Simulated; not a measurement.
System: MoS$_{2}$.

```
Mo S
1.0
     3.14893    0.00000    0.00000
    -1.57447    2.72706    0.00000
     0.00000    0.00000   17.33352
Mo S
1 2
Cartesian
  0.0000 0.0000 0.0000
  0.0000 1.8180 15.7851
  0.0000 1.8180 1.5484
```

Space group P-6m2; a structure from a database of computed crystals, not necessarily the ambient phase.

The calculation used an electronic-structure code, Kohn-Sham DFT of a periodic cell, PBE0, built-in PAW.

What can the converged valence pseudo-density and electron localisation function tell about the bonding?

Mo–S (2.39 Å): ρ is about 0.64 e/Å³ halfway; the ELF peaks at about 0.85 in the valence shell of S, 0.8 Å from its nucleus, and is about 0.50 at the midpoint.

Metal or insulator at this level of theory?

It is gapped, with a Kohn–Sham gap of 2.9 eV on the k-point mesh (the band edges may lie off the mesh, which would make the gap smaller).

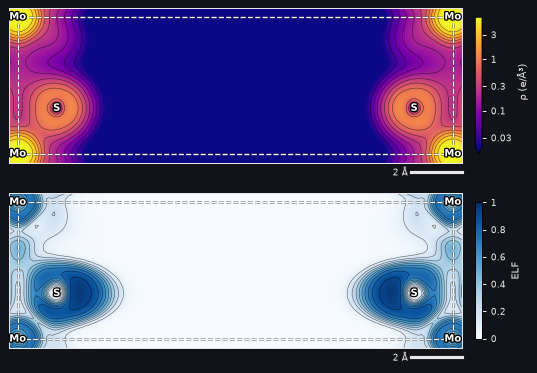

Computed valence pseudo-density and electron localisation function on the (110) plane of the conventional cell, in this order. 

Cost: the PBE0 cell relaxation behind this (3 atoms in its input) took 14 min of wall time on 2 threads of Intel Xeon at 2.5 GHz (Skylake/Cascade Lake), with a peak memory of 2.3 GiB. The host was shared with other jobs. The program was a development build.
